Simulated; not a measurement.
## LaIr$_{3}$B$_{2}$: single-point calculation

- system: LaIr$_{3}$B$_{2}$ (P6/mmm, 6 atoms in the cell)
- method: DFT PBE, scalar-relativistic, plane waves, PAW, no spin polarisation

The structure derives from an entry of the Crystallography Open Database. Figures and captions count atoms from 1; the log counts them from 0 in places.

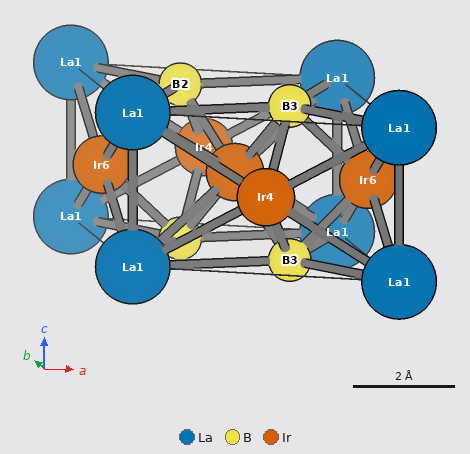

**Figure 1.** The structure (ball-and-stick view of the cell of the calculation, seen slightly off an axis; atoms are numbered from 1 in the order of the input). An atom can appear more than once, as a periodic image.

Input:
```yaml
crystal:
  lattice:
    - [5.56141592, 0.0, 0.0]
    - [-2.78070796, 4.81632747, 0.0]
    - [0.0, 0.0, 3.12635223]
  atoms:
    - { symbol: La, position: [0.0, 0.0, 0.0] }
    - { symbol: B, position: [0.3333333333, 0.6666666667, 0.0] }
    - { symbol: B, position: [0.6666666667, 0.3333333333, 0.0] }
    - { symbol: Ir, position: [0.5, 0.0, 0.5] }
    - { symbol: Ir, position: [0.5, 0.5, 0.5] }
    - { symbol: Ir, position: [0.0, 0.5, 0.5] }
basis:
  ecutwfc: 420
kpoints:
  mp_grid: { grid: [6, 6, 6] }
hamiltonian:
  xc: pbe
scf:
  occupations: { method: gaussian, width: 0.1 }
output:
  forces: true
  stress: true
  eigenvalues: true
```

Run as:
```bash
dft run input.yaml --threads 8 --pin off --max-ram 14336MiB --backend cpu --events-out ev --progress --plain --runs-dir out
```

The program's output:
```
Engine: dft, x86_64-unknown-linux-gnu
Pseudopotentials: kind: paw
Pseudopotential: La, paw, valence charge 11, recommended cutoff 420 eV (normal), La.paw
Pseudopotential: B, paw, valence charge 3, recommended cutoff 420 eV (normal), B.paw
Pseudopotential: Ir, paw, valence charge 17, recommended cutoff 420 eV (normal), Ir.paw
Functional definition: PBE
  parameter kappa = 0.804
  parameter beta = 0.06672455060314922
  exchange = pbe_x(kappa = kappa, mu = beta*pi^2/3)
  correlation = pbe_c(beta = beta)
Crystal: 6 atoms, lattice volume = 83.741 Å³
Basis set: ecut = 420 eV, 1631 PW (Γ), exchange–correlation on 80×80×48 points (8 copies of the dense FFT grid, shifted against one another)
Bands: 41, of which v1, the nominal top of the filled ones, is band 34 counted from 1 (33 counted from 0)
Symmetry: 24 space group operations
Space group: P6/mmm (ITA 191), of the structure as read, at distance tolerance 4.4e-5 Å
k-points: 28 of 216
Non-local potential: La, projectors of the file, l = 0: 3, l = 1: 2, l = 2: 2, l = 3: 3
Non-local potential: B, projectors of the file, l = 0: 2, l = 1: 2, l = 2: 1
Non-local potential: Ir, projectors of the file, l = 0: 3, l = 1: 2, l = 2: 2, l = 3: 1
PAW form: soft (Blöchl's): semilocal exchange-correlation on the pseudo side does not see the compensation charge
PAW one-centre angular grid: La, 590 points (default); XC on 64 Gauss nodes
PAW one-centre angular grid: B, 110 points (default); XC on 64 Gauss nodes
PAW one-centre angular grid: Ir, 590 points (default); XC on 64 Gauss nodes
Initial density: superposition of atomic densities (neutral atoms: chi_scale 0, normalization atom), corrected by the library's trained network
Initial wavefunctions: pseudopotential atomic-orbital guess
Functional: x = pbe(κ = 0.804, μ = 0.2195149727645171), c = pbe(β = 0.06672455060314922)
SCF iter   1: F=—  HF=-42371.619164 eV  |F-HF|=—  |Δ(HF+E_count)|=         —  Δρ=3.82e-3  dr2=1.31e-2  ethr=1.77e-3  ⟨swp⟩=4.4  Hψ=3880  notcnv=0
preconditioner: auto → Kerker (q_TF=auto, 2.635 Å⁻¹)  [metal: Δε(μ)=0.001 eV  Ē_g=7.760 eV  σ=0.100 eV  W_gap=0.01  n_scr=32 (ndim 8)  ℏωp=26.3 eV  f_vac=0.000  D(μ)=2.98/eV (n_scr^D=26)]
SCF iter   2: F=—  HF=-42371.618060 eV  |F-HF|=—  |Δ(HF+E_count)|=   1.10e-3  Δρ=2.04e-3  dr2=3.63e-3  ethr=1.92e-5  ⟨swp⟩=2.6  Hψ=2262  notcnv=0  defer=17
SCF iter   3: F=—  HF=-42371.617948 eV  |F-HF|=—  |Δ(HF+E_count)|=   1.12e-4  Δρ=3.55e-4  dr2=1.18e-4  ethr=5.34e-6  ⟨swp⟩=2.0  Hψ=1709  notcnv=0  defer=19
SCF iter   4: F=—  HF=-42371.617925 eV  |F-HF|=—  |Δ(HF+E_count)|=   2.31e-5  Δρ=1.36e-4  dr2=2.11e-5  ethr=1.74e-7  ⟨swp⟩=2.0  Hψ=1998  notcnv=0  defer=19
SCF iter   5: F=—  HF=-42371.617909 eV  |F-HF|=—  |Δ(HF+E_count)|=   1.55e-5  Δρ=3.52e-5  dr2=9.82e-7  ethr=3.10e-8  ⟨swp⟩=2.0  Hψ=1629  notcnv=0  defer=28
SCF iter   6: F=-42371.617909 eV  HF=-42371.617909 eV  |F-HF|=8.19e-9  |Δ(HF+E_count)|=   9.09e-8  Δρ=6.64e-6  dr2=4.54e-8  ethr=1.47e-10  ⟨swp⟩=10.7  Hψ=5393  notcnv=0
SCF 1 converged in 6 iterations: F = -42371.617909 eV  dr2 = 4.54e-8
  greatest PAW one-centre occupation: 1.000 electrons in one spin orbital (limit 2), on the Ir atom at site 5 (counted from 0), in its partial waves of l = 0
SCF converged after 6 iterations
Free energy (F): -42371.617909 eV
Harris-Foulkes:  -42371.617909 eV  (|F-HF|=8.19e-9)
Internal energy: -42371.603533 eV  (E = F + TS)
E sigma→0 (E₀):  -42371.610721 eV
Entropy (-TS):   -0.014376 eV (-2.396 meV/atom)
Fermi energy:    19.635962 eV
--- Per-component energies (eV) ---
  E_band       = -413.353544
  E_kinetic    = 2160.804073
  E_local      = -4863.934801  (includes V_loc(G=0)·N_el)
  E_nonlocal   = 337.441020
  E_hartree    = 1923.089189
  E_xc         = -1010.036635
  E_vxc        = -1127.631130  (∫ρ·V_xc dr)
  E_paw        = -33245.091625  (= ΣΔE_a)
  E_vpaw       = -766.209503  (= ΣTr[D̂ρ^β])
  E_aug_tail   = 0.000176  (compensation charges beyond the density's cutoff)
  E_ewald      = -7673.874930
  E_smearing   = -0.014376  (= −TS)
  E_closure    = -0.000000  (closes the sum)
  Σ components = -42371.617909   (vs F -42371.617909, Δ=0.00e0)
--- Forces (eV/Å), atoms counted from 1 ---
  atom   1  La     0.00000000    -0.00000000     0.00000000
  atom   2  B     -0.00000000     0.00000000     0.00000000
  atom   3  B      0.00000000    -0.00000000     0.00000000
  atom   4  Ir     0.00000000    -0.00000000     0.00000000
  atom   5  Ir     0.00000000    -0.00000000     0.00000000
  atom   6  Ir    -0.00000000     0.00000000     0.00000000
  max |Σ_I F_I| component: 3.79e-29 eV/Å
--- Stress (GPa, compression-positive) ---
        1.045686      -0.000000       0.000000
        0.000000       1.045686       0.000000
        0.000000       0.000000       2.970652
  P = ⅓ Tr σ = 1.6873 GPa (16.873 kbar)
--- Band table (eV; the first three rows and the last of 28) ---
  k-point 0: bands = ["-72.6807", "-72.6562", "-72.6562", "-30.0886", "-29.7270", "-29.7270", "-29.5744", "-29.5225", "-29.5225", "-29.3452", "-29.3452", "-29.2214", "-12.6238", "3.5529", "3.5529", "4.9365", "7.8278", "12.2502", "12.2502", "12.8230", "13.4190", "13.7019", "14.7288", "15.0100", "15.0100", "16.7524", "16.7524", "17.7448", "17.7448", "18.6166", "18.6166", "18.9312", "18.9730", "18.9730", "20.2652", "20.2901", "20.7116", "21.7324", "21.7324", "22.0376", "22.0376"]
  k-point 1: bands = ["-72.6800", "-72.6555", "-72.6555", "-30.0858", "-29.7244", "-29.7244", "-29.5997", "-29.5462", "-29.5462", "-29.3431", "-29.3431", "-29.2196", "-12.5147", "3.6425", "3.6425", "4.0306", "8.2977", "11.5137", "12.8016", "12.8016", "13.6098", "14.8751", "15.2443", "15.2732", "15.2732", "15.7537", "15.7537", "17.8506", "17.8506", "18.0532", "18.0532", "18.5525", "19.7578", "19.9201", "19.9201", "20.7259", "21.2558", "21.8170", "21.8170", "21.8742", "21.8742"]
  k-point 2: bands = ["-72.6786", "-72.6541", "-72.6541", "-30.0801", "-29.7194", "-29.7194", "-29.6499", "-29.5935", "-29.5935", "-29.3389", "-29.3389", "-29.2161", "-12.2837", "2.5526", "3.8287", "3.8287", "9.4953", "10.4424", "13.0476", "14.0290", "14.0290", "14.6486", "14.6486", "15.8931", "16.1087", "16.1087", "16.2545", "17.5630", "17.5630", "17.9276", "18.0768", "18.0768", "19.0502", "19.0502", "19.1685", "20.7547", "20.8899", "20.8899", "22.1356", "22.5660", "22.5660"]
  k-point 27: bands = ["-72.6656", "-72.6656", "-72.6534", "-29.8866", "-29.8866", "-29.6812", "-29.6459", "-29.6459", "-29.6170", "-29.3745", "-29.2892", "-29.2892", "-12.1645", "1.9919", "3.9662", "3.9662", "11.0064", "11.0064", "12.5562", "12.5562", "14.2654", "15.0974", "15.1129", "15.1129", "15.5108", "15.5108", "15.5895", "17.6564", "17.6564", "17.9557", "17.9557", "18.1165", "19.2557", "19.3543", "19.3543", "19.4669", "20.8833", "22.0582", "22.0582", "22.5334", "22.5903"]
```

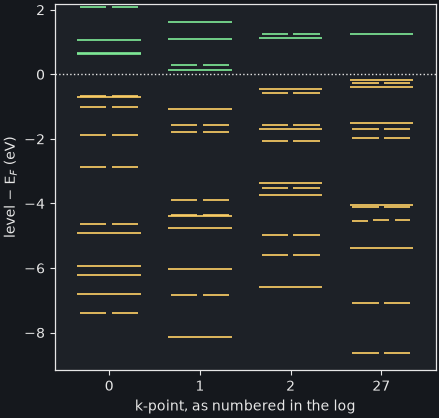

**Figure 2.** Kohn–Sham levels near the Fermi level (dotted) at the few k-points that the log prints; levels within 0.02 eV of each other stand side by side. The system is metallic on the full mesh.

Results in brief:

```json
{"quantity": "outcome", "value": "converged"}
{"quantity": "space group (tolerance 0.01 Å)", "value": "P6/mmm (191)"}
{"quantity": "electrons treated", "value": "68"}
{"quantity": "free energy", "value": "−42371.6179 eV"}
{"quantity": "Fermi energy", "value": "19.636 eV"}
{"quantity": "gap on the k-point mesh", "value": "none (metallic)"}
{"quantity": "pressure", "value": "1.69 GPa"}
{"quantity": "largest force (length of the vector)", "value": "under 0.001 eV/Å"}
{"quantity": "hardware", "value": "8 threads of AMD EPYC (Zen 5), 32 GiB of memory available, shared host"}
{"quantity": "peak memory", "value": "0.6 GiB"}
```

Remarks:

Spin–orbit coupling is left out, which matters for Ir.

Timing: the PBE single point behind this (6 atoms in its input) took 0.44 s (wall time) on 8 threads of AMD EPYC 9R45 (Zen 5). The machine was shared, and the program was a development build.
